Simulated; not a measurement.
**Run report: W2B, single-point calculation**

W2B (I4/mcm, 6 atoms in the cell), computed with DFT PBE, scalar-relativistic, plane waves, PAW, no spin polarisation.

The structure derives from an entry of the Crystallography Open Database. It belongs to a series of runs on one base structure; here: input drawn at random. Figures and captions count atoms from 1; the log counts them from 0 in places.

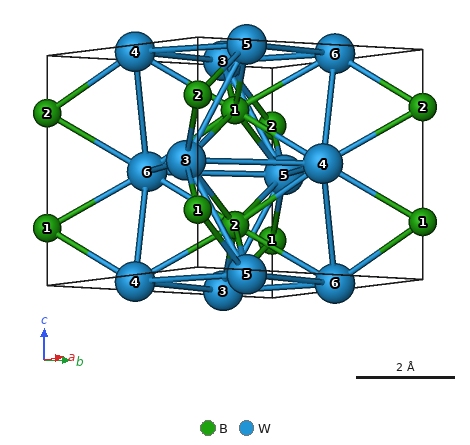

Fig. 1: The input geometry (ball-and-stick view of the cell 2 times as large as that of the calculation, set on its symmetry axes, seen at an oblique angle; atoms are numbered from 1 in the order of the input).

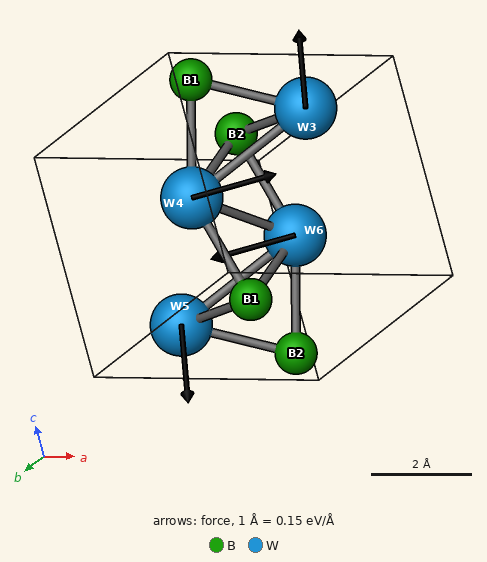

Fig. 2: Forces on the atoms as black arrows (ball-and-stick view of the cell of the calculation, seen at an oblique angle; atoms are numbered from 1 in the order of the input). The largest act on all 4 W atoms (0.28 eV/Å). The geometry is not a stationary point of this energy.

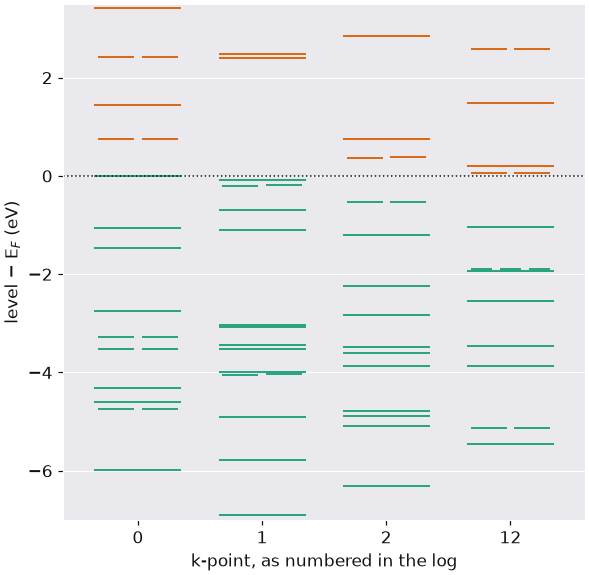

Fig. 3: Kohn–Sham levels near the Fermi level (dotted) at the few k-points that the log prints; levels within 0.02 eV of each other stand side by side. The system is metallic on the full mesh.

The input and output of the run follow.

### The input
```yaml
crystal:
  lattice:
    - [-2.784, 2.784, 2.372]
    - [2.784, -2.784, 2.372]
    - [2.784, 2.784, -2.372]
  atoms:
    - { symbol: B, position: [0.25, 0.25, 0.0] }
    - { symbol: B, position: [0.75, 0.75, 0.0] }
    - { symbol: W, position: [0.6692, 0.1692, 0.8384] }
    - { symbol: W, position: [0.1692, 0.3308, 0.5] }
    - { symbol: W, position: [0.3308, 0.8308, 0.1616] }
    - { symbol: W, position: [0.8308, 0.6692, 0.5] }
  symmetry: { tolerance: 0.01 }
basis: {}
kpoints:
  mp_grid: { grid: [4, 4, 4] }
hamiltonian:
  xc: pbe
scf:
  occupations: { method: gaussian, width: 0.1 }
output:
  forces: true
  stress: true
  eigenvalues: true
```

Launch command:
```bash
dft run input.yaml --threads 1 --pin off --max-ram 1331MiB --backend cpu --events-out ev --progress --plain --runs-dir out
```

### What the program printed
```
Engine: dft, aarch64-unknown-linux-gnu
Pseudopotentials: kind: paw
Pseudopotential: B, paw, valence charge 3, recommended cutoff 420 eV (normal), B.paw
Pseudopotential: W, paw, valence charge 14, recommended cutoff 420 eV (normal), W.paw
Functional definition: PBE
  parameter kappa = 0.804
  parameter beta = 0.06672455060314922
  exchange = pbe_x(kappa = kappa, mu = beta*pi^2/3)
  correlation = pbe_c(beta = beta)
Crystal: 6 atoms, lattice volume = 73.538 Å³
Basis set: ecut = 420 eV, 1463 PW (Γ), exchange–correlation on 64×64×64 points (8 copies of the dense FFT grid, shifted against one another)
Bands: 38, of which v1, the nominal top of the filled ones, is band 31 counted from 1 (30 counted from 0)
Symmetry: 16 space group operations
Space group: I4/mcm (ITA 140), of the structure as read, at distance tolerance 4.2e-2 Å
k-points: 13 of 64
Non-local potential: B, projectors of the file, l = 0: 2, l = 1: 2, l = 2: 1
Non-local potential: W, projectors of the file, l = 0: 3, l = 1: 2, l = 2: 2, l = 3: 1
PAW form: soft (Blöchl's): semilocal exchange-correlation on the pseudo side does not see the compensation charge
PAW one-centre angular grid: B, 110 points (default); XC on 64 Gauss nodes
PAW one-centre angular grid: W, 590 points (default); XC on 64 Gauss nodes
Initial density: superposition of atomic densities (neutral atoms: chi_scale 0, normalization atom), corrected by the library's trained network
Initial wavefunctions: pseudopotential atomic-orbital guess
Functional: x = pbe(κ = 0.804, μ = 0.2195149727645171), c = pbe(β = 0.06672455060314922)
SCF iter   1: F=—  HF=-41852.694707 eV  |F-HF|=—  |Δ(HF+E_count)|=         —  Δρ=4.77e-3  dr2=6.57e-3  ethr=1.77e-3  ⟨swp⟩=5.5  Hψ=1952  notcnv=0
preconditioner: auto → Kerker (q_TF=auto, 2.652 Å⁻¹)  [metal: Δε(μ)=0.002 eV  Ē_g=6.417 eV  σ=0.100 eV  W_gap=0.01  n_scr=18 (ndim 8)  ℏωp=23.7 eV  f_vac=0.000  D(μ)=4.51/eV (n_scr^D=46)]
SCF iter   2: F=—  HF=-41852.694615 eV  |F-HF|=—  |Δ(HF+E_count)|=   9.22e-5  Δρ=2.80e-3  dr2=2.35e-3  ethr=1.06e-5  ⟨swp⟩=1.4  Hψ=604  notcnv=0
SCF iter   3: F=—  HF=-41852.694735 eV  |F-HF|=—  |Δ(HF+E_count)|=   1.20e-4  Δρ=2.35e-4  dr2=2.36e-5  ethr=3.79e-6  ⟨swp⟩=2.4  Hψ=618  notcnv=0
SCF iter   4: F=—  HF=-41852.694737 eV  |F-HF|=—  |Δ(HF+E_count)|=   1.75e-6  Δρ=3.84e-5  dr2=4.68e-7  ethr=3.81e-8  ⟨swp⟩=2.2  Hψ=730  notcnv=0
iter 5 did not close the SCF: its close was put off for the readings that it lacked (scf_convergence_deferred on its scf_iter line)
SCF iter   5: F=-41852.694737 eV  HF=-41852.694737 eV  |F-HF|=8.06e-9  |Δ(HF+E_count)|=   3.12e-8  Δρ=8.12e-6  dr2=2.97e-8  ethr=7.55e-10  ⟨swp⟩=2.7  Hψ=784  notcnv=0
SCF iter   6: F=-41852.694737 eV  HF=-41852.694737 eV  |F-HF|=2.69e-10  |Δ(HF+E_count)|=   1.25e-9  Δρ=1.12e-6  dr2=6.82e-10  ethr=4.80e-11  ⟨swp⟩=5.7  Hψ=1750  notcnv=0
SCF 1 converged in 6 iterations: F = -41852.694737 eV  dr2 = 6.82e-10
  greatest PAW one-centre occupation: 1.000 electrons in one spin orbital (limit 2), on the W atom at site 5 (counted from 0), in its partial waves of l = 0
SCF converged after 6 iterations
Free energy (F): -41852.694737 eV
Harris-Foulkes:  -41852.694737 eV  (|F-HF|=2.69e-10)
Internal energy: -41852.672346 eV  (E = F + TS)
E sigma→0 (E₀):  -41852.683542 eV
Entropy (-TS):   -0.022391 eV (-3.732 meV/atom)
Fermi energy:    21.762079 eV
--- Per-component energies (eV) ---
  E_band       = -292.870613
  E_kinetic    = 1904.014136
  E_local      = -2531.366738  (includes V_loc(G=0)·N_el)
  E_nonlocal   = 22.622382
  E_hartree    = 926.979971
  E_xc         = -1135.620905
  E_vxc        = -1036.234311  (∫ρ·V_xc dr)
  E_paw        = -34407.329305  (= ΣΔE_a)
  E_vpaw       = -505.865451  (= ΣTr[D̂ρ^β])
  E_aug_tail   = -0.000229  (compensation charges beyond the density's cutoff)
  E_ewald      = -6631.971659
  E_smearing   = -0.022391  (= −TS)
  E_closure    = 0.000000  (closes the sum)
  Σ components = -41852.694737   (vs F -41852.694737, Δ=0.00e0)
--- Forces (eV/Å), atoms counted from 1 ---
  atom   1  B     -0.00000000     0.00000000     0.00000000
  atom   2  B     -0.00000000    -0.00000000     0.00000000
  atom   3  W      0.19869620     0.19869620     0.00000000
  atom   4  W     -0.19869620     0.19869620    -0.00000000
  atom   5  W     -0.19869620    -0.19869620     0.00000000
  atom   6  W      0.19869620    -0.19869620     0.00000000
  max |Σ_I F_I| component: 8.33e-17 eV/Å
--- Stress (GPa, compression-positive) ---
        4.699033      -0.000000       0.000000
       -0.000000       4.699033       0.000000
        0.000000       0.000000       4.495319
  P = ⅓ Tr σ = 4.6311 GPa (46.311 kbar)
--- Band table (eV; the first three rows and the last of 13) ---
  k-point 0: bands = ["-52.3440", "-52.2588", "-52.1853", "-52.1853", "-16.9549", "-16.9170", "-16.9170", "-16.8366", "-16.8366", "-16.7097", "-16.6771", "-16.4013", "-16.3449", "-16.0367", "-16.0146", "-16.0146", "9.4643", "13.4460", "15.7746", "17.0210", "17.0210", "17.1550", "17.4372", "18.2400", "18.2400", "18.4883", "18.4883", "19.0055", "20.2913", "20.6922", "21.7641", "22.5217", "22.5217", "23.2036", "24.1788", "24.1788", "25.1713", "27.4351"]
  k-point 1: bands = ["-52.3268", "-52.2609", "-52.2006", "-52.1854", "-16.9762", "-16.9430", "-16.9178", "-16.8359", "-16.8222", "-16.6347", "-16.5716", "-16.4789", "-16.2605", "-16.1479", "-16.0578", "-16.0252", "10.1756", "13.8964", "14.8617", "15.9829", "16.8537", "17.7183", "17.7342", "17.7662", "18.2329", "18.3281", "18.6914", "18.7253", "20.6694", "21.0627", "21.5638", "21.5691", "21.6786", "24.1687", "24.2494", "25.3708", "25.5256", "25.7709"]
  k-point 2: bands = ["-52.3048", "-52.2605", "-52.2233", "-52.1855", "-17.0256", "-16.9187", "-16.8456", "-16.7917", "-16.7156", "-16.6936", "-16.6474", "-16.5087", "-16.2284", "-16.1412", "-16.1237", "-16.0417", "11.2954", "13.6964", "14.6238", "15.4545", "16.6666", "16.8792", "16.9706", "17.9012", "18.1524", "18.2775", "18.9259", "19.5164", "20.5526", "21.2310", "21.2322", "22.1338", "22.1495", "22.5046", "24.6099", "25.6193", "25.6838", "26.0953"]
  k-point 12: bands = ["-52.2603", "-52.2603", "-52.2368", "-52.2171", "-17.2256", "-17.0061", "-16.9613", "-16.7273", "-16.6907", "-16.6907", "-16.3856", "-16.3720", "-16.1782", "-16.1782", "-16.1243", "-16.1243", "12.7478", "13.8511", "14.6324", "14.6324", "16.3155", "16.6280", "16.6280", "17.8850", "18.3037", "19.2124", "19.8246", "19.8655", "19.8678", "19.8678", "20.7186", "21.8112", "21.8112", "21.9695", "23.2385", "24.3384", "24.3384", "25.3138"]
```

### Key numbers

```json
{"quantity": "outcome", "value": "converged"}
{"quantity": "space group (tolerance 0.01 Å)", "value": "I4/mcm (140)"}
{"quantity": "electrons treated", "value": "62"}
{"quantity": "free energy", "value": "−41852.6947 eV"}
{"quantity": "Fermi energy", "value": "21.762 eV"}
{"quantity": "gap on the k-point mesh", "value": "none (metallic)"}
{"quantity": "pressure", "value": "4.63 GPa"}
{"quantity": "largest force (length of the vector)", "value": "0.281 eV/Å"}
{"quantity": "hardware", "value": "1 thread of an Arm (aarch64) CPU, shared host"}
{"quantity": "wall time", "value": "2.5 s"}
{"quantity": "peak memory", "value": "0.32 GiB"}
```

### Notes

Spin–orbit coupling is left out, which matters for W.
